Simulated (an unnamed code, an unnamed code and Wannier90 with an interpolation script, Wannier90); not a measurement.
# From a coarse GW mesh to bands everywhere: CaH2O2 (Portlandite)

Wanted: quasiparticle gap and band widths of CaH2O2 (Portlandite) over the whole zone.

Method: LDA, Wannier functions and G0W0, plane waves, PAW, in the unnamed code.

### Step 1. The starting structure

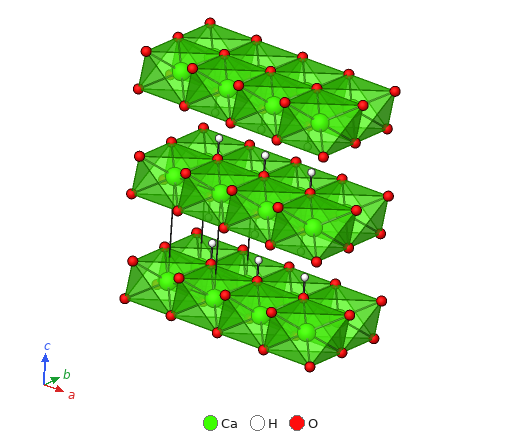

The starting structure, seen slightly off an axis (calcium green, hydrogen white, oxygen red). 3×1×2 cells are drawn. Some periodic images of atoms are drawn too.

Geometry: measured cell, ions relaxed with LDA. The runs that relaxed it are not among those shown. The default PAW set here is soft_2. Its files were made with PBE.

### Step 2. LDA bands

The cheap functional maps the bands first; the places of the edges decide which points the dearer methods must see.

This step: DFT, LDA, plane waves, PAW.

Contents of input.yaml:

```yaml
crystal:
  lattice:
    - [3.589, 0.0, 0.0]
    - [-1.7945, 3.1081651742, 0.0]
    - [0.0, 0.0, 4.911]
  atoms:
    - { symbol: Ca, position: [0.0, 0.0, 0.0] }
    - { symbol: H, position: [0.3333333333, 0.6666666667, 0.5726489655] }
    - { symbol: H, position: [0.6666666667, 0.3333333333, 0.4273510345] }
    - { symbol: O, position: [0.3333333333, 0.6666666667, 0.7715782124] }
    - { symbol: O, position: [0.6666666667, 0.3333333333, 0.2284217876] }
kpoints:
  mp_grid: { grid: [6, 6, 4] }
  band_path:
    path:
      - [[0.0, 0.0, 0.0], [0.5, 0.0, 0.0], [0.33333333, 0.33333333, 0.0], [0.0, 0.0, 0.0], [0.0, 0.0, 0.5], [0.5, 0.0, 0.5], [0.33333333, 0.33333333, 0.5], [0.0, 0.0, 0.5]]
      - [[0.5, 0.0, 0.5], [0.5, 0.0, 0.0]]
      - [[0.33333333, 0.33333333, 0.5], [0.33333333, 0.33333333, 0.0]]
    npoints: 10
hamiltonian:
  xc: lda
scf:
  occupations: { method: fermi_dirac, width: 0.02 }
  n_extra_bands: 30
output:
  eigenvalues: true
  fatbands: true
  write_density: true
  write_potential: true
  elf: true
  volumetric_format: npy
```

Launch:

```
$ dft run input.yaml --threads 8 --pin off --max-ram 18432MiB --backend cpu --events-out ev --progress --plain --runs-dir out
```

Numbers of over 12 decimals in the logs are rounded to 6 here.

The log of the run:

```text
scf.n_extra_bands = 30 over 12 filled bands (N_el = 24.0): the run solves 42 bands
Engine: dft, aarch64-unknown-linux-gnu
Pseudopotentials: kind: paw
Pseudopotential: Ca, paw, valence charge 10, recommended cutoff 420 eV (normal), Ca.paw
Pseudopotential: H, paw, valence charge 1, recommended cutoff 420 eV (normal), H.paw
Pseudopotential: O, paw, valence charge 6, recommended cutoff 420 eV (normal), O.paw
Functional definition: SPW92
  exchange = slater_x
  correlation = pw_c
Crystal: 5 atoms, lattice volume = 54.783 Å³
Basis set: ecut = 420 eV, 1055 PW (Γ)
Bands: 42, of which v1, the nominal top of the filled ones, is band 12 counted from 1 (11 counted from 0)
Symmetry: 12 space group operations
Space group: P-3m1 (ITA 164), of the structure as read, at distance tolerance 3.8e-5 Å
k-points: 24 of 144
Non-local potential: Ca, projectors of the file, l = 0: 3, l = 1: 2, l = 2: 2
Non-local potential: H, projectors of the file, l = 0: 2, l = 1: 1
Non-local potential: O, projectors of the file, l = 0: 2, l = 1: 2, l = 2: 1
PAW form: soft (Blöchl's): semilocal exchange-correlation on the pseudo side does not see the compensation charge
PAW frozen core: Ca, regenerated for the run's functional, and the local potential with it (the file was generated under x = pbe(κ = 0.804, μ = 0.219515), c = pbe(β = 0.066725))
PAW frozen core: O, regenerated for the run's functional, and the local potential with it (the file was generated under x = pbe(κ = 0.804, μ = 0.219515), c = pbe(β = 0.066725))
PAW one-centre angular grid: Ca, 110 points (default); XC on 64 Gauss nodes
PAW one-centre angular grid: H, 110 points (default); XC on 64 Gauss nodes
PAW one-centre angular grid: O, 110 points (default); XC on 64 Gauss nodes
Initial density: superposition of atomic densities (neutral atoms: chi_scale 0, normalization atom), corrected by the library's trained network
Initial wavefunctions: pseudopotential atomic-orbital guess
Functional: x = slater, c = lda
SCF iter   1: F=—  HF=-2919.014688 eV  |F-HF|=—  |Δ(HF+E_count)|=         —  Δρ=1.27e-2  dr2=7.67e-2  ethr=1.77e-3  ⟨swp⟩=5.4  Hψ=4722  notcnv=0  defer=387
preconditioner: auto → none  [insulator: Δε(μ)=3.703 eV  Ē_g=29.205 eV  σ=0.020 eV  W_gap=1.00  n_scr=8 (ndim 8)  ℏωp=23.5 eV  f_vac=0.058  D(μ)=0.00/eV (n_scr^D=0)  ε∞_Penn≈1.6]
SCF iter   2: F=—  HF=-2918.993696 eV  |F-HF|=—  |Δ(HF+E_count)|=   2.10e-2  Δρ=7.59e-3  dr2=1.75e-2  ethr=3.19e-4  ⟨swp⟩=2.9  Hψ=1561  notcnv=0  defer=524
SCF iter   3: F=—  HF=-2918.988898 eV  |F-HF|=—  |Δ(HF+E_count)|=   4.80e-3  Δρ=2.44e-3  dr2=2.05e-3  ethr=7.29e-5  ⟨swp⟩=2.0  Hψ=842  notcnv=0  defer=524
SCF iter   4: F=—  HF=-2918.988291 eV  |F-HF|=—  |Δ(HF+E_count)|=   6.07e-4  Δρ=5.97e-4  dr2=7.73e-5  ethr=8.53e-6  ⟨swp⟩=2.3  Hψ=629  notcnv=0  defer=524
SCF iter   5: F=—  HF=-2918.988266 eV  |F-HF|=—  |Δ(HF+E_count)|=   2.47e-5  Δρ=1.03e-4  dr2=2.08e-6  ethr=3.22e-7  ⟨swp⟩=2.5  Hψ=625  notcnv=0  defer=524
SCF iter   6: F=-2918.988266 eV  HF=-2918.988266 eV  |F-HF|=4.45e-9  |Δ(HF+E_count)|=   6.25e-7  Δρ=9.05e-6  dr2=2.10e-8  ethr=4.17e-10  ⟨swp⟩=9.8  Hψ=6346  notcnv=0
SCF 1 converged in 6 iterations: F = -2918.988266 eV  dr2 = 2.10e-8
[...]
NSCF: frozen V_eff on 93 k-points
SCF converged after 6 iterations
Free energy (F): -2918.988266 eV
Harris-Foulkes:  -2918.988266 eV  (|F-HF|=4.45e-9)
Internal energy: -2918.988266 eV  (E = F + TS)
E sigma→0 (E₀):  -2918.988266 eV
Fermi energy:    4.460817 eV
--- Per-component energies (eV) ---
  E_band       = -210.532686
  E_kinetic    = 654.504819
  E_local      = -1684.867538  (includes V_loc(G=0)·N_el)
  E_nonlocal   = 170.345111
  E_hartree    = 585.377154
  E_xc         = -297.985658
  E_vxc        = -379.701372  (∫ρ·V_xc dr)
  E_paw        = -1112.204380  (= ΣΔE_a)
  E_vpaw       = -141.573761  (= ΣTr[D̂ρ^β])
  E_aug_tail   = 0.002685  (compensation charges beyond the density's cutoff)
  E_ewald      = -1234.637467
  E_core_change = 0.477009  (= ΣΔE_core)
  E_smearing   = -0.000000  (= −TS)
  E_closure    = -0.000000  (closes the sum)
  Σ components = -2918.988266   (vs F -2918.988266, Δ=0.00e0)
--- Band table (eV; the first three rows and the last of 24) ---
  k-point 0: bands = [... 8 lower, 1.3430, 1.3430, 2.5262, 2.5262, 6.3805, 10.0884, 10.4361, 10.4361, ... 26 higher]
  k-point 1: bands = [... 8 lower, 1.4058, 1.4058, 2.4403, 2.4403, 7.0153, 9.8436, 10.3508, 10.3508, ... 26 higher]
  k-point 2: bands = [... 8 lower, 1.4806, 1.4806, 2.3429, 2.3429, 7.8762, 9.5814, 10.2689, 10.2689, ... 26 higher]
  k-point 23: bands = [... 8 lower, 1.4289, 1.4289, 1.4466, 1.7038, 10.3836, 10.3836, 10.6486, 11.2886, ... 26 higher]
```

The job ended after 1.3 s (8 threads of Arm Neoverse V2, shared host; peak memory 0.41 GiB; 8.9 s of CPU time).

This step gave:

- filled bands: 12
- gap: 3.854 eV
- valence top at: Γ
- conduction bottom at: Γ
- least direct gap: 3.854 eV

The gap is direct, at Γ.

The electronic bands at the labelled points (eV, zero at the top of the highest nominally filled band):

```csv
point,band 9,band 10,band 11,band 12,band 13,band 14,band 15,band 16
Γ,-1.18,-1.18,0.00,0.00,3.85,7.56,7.91,7.91
M,-2.00,-0.88,-0.69,-0.66,5.91,7.05,7.35,9.10
K,-1.65,-1.27,-1.27,-0.21,6.60,7.00,7.00,9.06
Γ,-1.18,-1.18,0.00,0.00,3.85,7.56,7.91,7.91
A,-1.05,-1.05,-0.18,-0.18,5.35,7.06,7.74,7.74
L,-1.35,-0.99,-0.95,-0.35,6.75,7.38,8.00,8.68
H,-1.10,-1.10,-1.08,-0.82,7.86,7.86,8.12,8.76
A,-1.05,-1.05,-0.18,-0.18,5.35,7.06,7.74,7.74
jump to L,-1.35,-0.99,-0.95,-0.35,6.75,7.38,8.00,8.68
M,-2.00,-0.88,-0.69,-0.66,5.91,7.05,7.35,9.10
jump to H,-1.10,-1.10,-1.08,-0.82,7.86,7.86,8.12,8.76
K,-1.65,-1.27,-1.27,-0.21,6.60,7.00,7.00,9.06
```

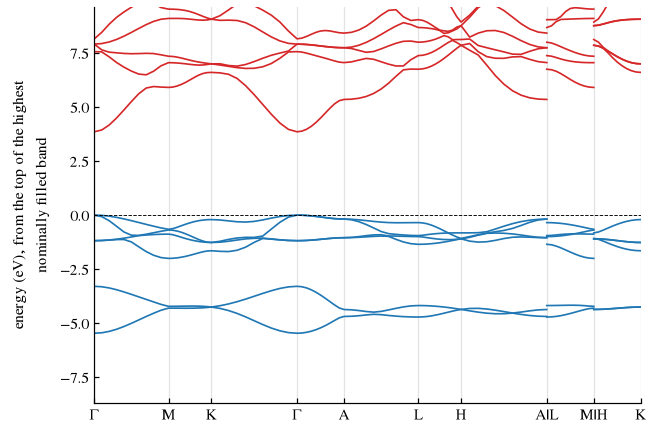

Electronic bands along the path; lines of filled and empty bands in two colours.

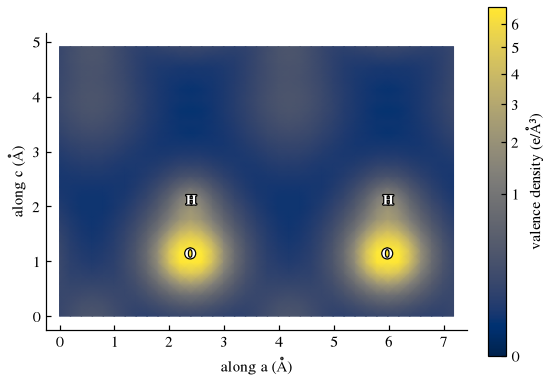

Valence density in the ac plane at fractional y = 0.333, with atoms of H and O within 0.2 Å of it. It is the smooth field of the valence electrons, not physical close to the nuclei. The colour scale is stretched toward low values.

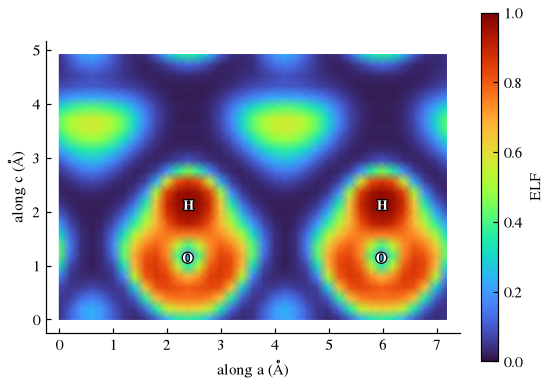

ELF in the ac plane at fractional y = 0.333, with atoms of H and O within 0.2 Å of it. It is the smooth field of the valence electrons, not physical close to the nuclei.

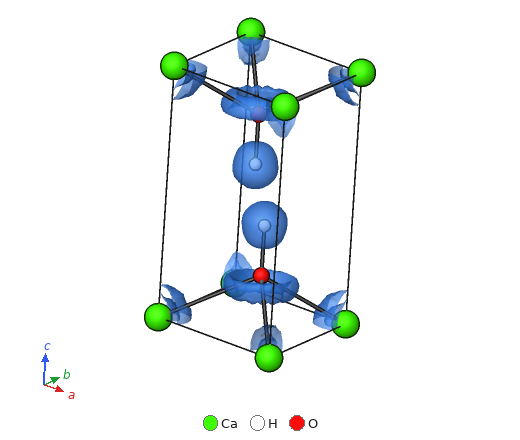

Surface of ELF = 0.85. Bonds to atoms that aren't drawn are left out.

### Step 3. Overlaps and projections on 12×12×8

This step: overlaps and projections of LDA states for Wannier90, plane waves, PAW.

input.yaml, the sections that differ from step 2:

```yaml
kpoints:
  mp_grid: { grid: [6, 6, 4] }
scf:
  occupations: { method: fixed }
  n_extra_bands: 30
output:
  wannier:
    kmesh: [12, 12, 8]
    projections:
      - { species: Ca, l: s, shell: 4 }
      - { species: H, l: s, shell: 1 }
      - { species: O, l: p, shell: 2 }
    minimise: false
    seedname: w
    disentanglement: { window: [0.37, 20.42], frozen_window: [0.37, 8.38] }
# crystal, hamiltonian: as in step 2
```

The log of the run:

```text
[...]
Crystal: 5 atoms, lattice volume = 54.783 Å³
Basis set: ecut = 420 eV, 1055 PW (Γ)
Bands: 42, of which v1, the nominal top of the filled ones, is band 12 counted from 1 (11 counted from 0)
Symmetry: 12 space group operations
[...]
k-points: 24 of 144
[...]
--- Band table (eV; the first three rows and the last of 24) ---
  k-point 0: bands = [... 8 lower, 1.3430, 1.3430, 2.5262, 2.5262, 6.3806, 10.0883, 10.4361, 10.4361, ... 26 higher]
  k-point 1: bands = [... 8 lower, 1.4058, 1.4058, 2.4403, 2.4403, 7.0153, 9.8435, 10.3507, 10.3507, ... 26 higher]
  k-point 2: bands = [... 8 lower, 1.4807, 1.4807, 2.3429, 2.3429, 7.8763, 9.5814, 10.2688, 10.2688, ... 26 higher]
  k-point 23: bands = [... 8 lower, 1.4290, 1.4290, 1.4466, 1.7038, 10.3835, 10.3835, 10.6486, 11.2886, ... 26 higher]
[key lines of the parts left out:]
SCF converged after 6 iterations
Free energy (F): -2918.988266 eV
Fermi energy:    2.526245 eV
```

Wall time 6.9 s (8 threads); peak memory 1.2 GiB.

[end of part 1 of 3]

[Paths, hosts, dates, memory and timing lines, banners, echoed tables and standing remarks are left out of the program output.]

[Logs are printed without paths, hosts, clocks, repeated set-up lines and the standing remarks that a program may print on its own settings, such as how far it seeks lower states.]

[Runs of the session that timed out or met a known fault of the program may be left out.]

[Hosts, paths, dates, database ids (printed as entryN), source tags and the programs' standing remarks are cut or masked in the printed files.]
